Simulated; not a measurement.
# How the 5d states of Re change at the (001) surface

A free-standing slab of Re with (001) faces, 6 atomic layers thick. Calculated with the PBEsol functional (a plane-wave cutoff of 420 eV and 18 × 18 × 1 k-points). Curves are smoothed (Gaussian, σ = 0.15 eV).

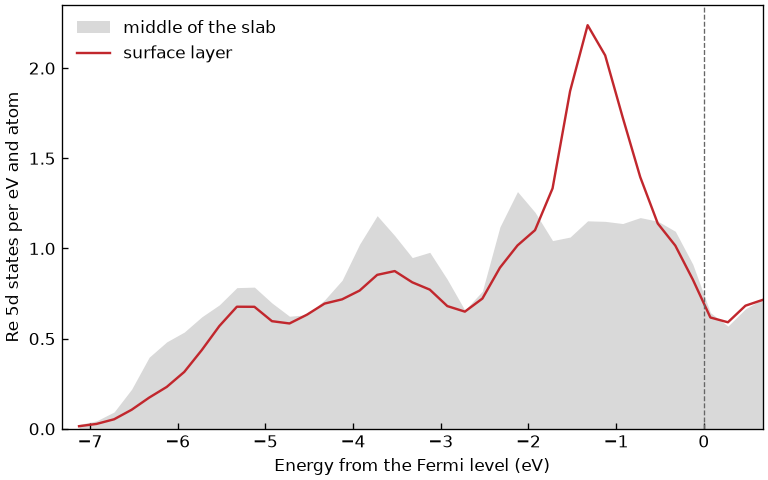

In the range drawn the filled Re 5d states of a surface atom lie at −2.50 eV on average, those of an atom in the middle of the slab at −2.87 eV. At the Fermi level the two are alike to within a tenth.

Spin–orbit coupling is left out; with Re it would split and shift some states. So thin a slab has no true bulk in its middle.

Cost of the run (SCF, states at listed k-points and DOS, PBEsol, Re, 6 atoms, k-mesh 18×18×1, cutoff 420 eV): 12 s of wall time on 4 threads of Intel Xeon at 2.80GHz (Skylake/Cascade Lake), shared host.
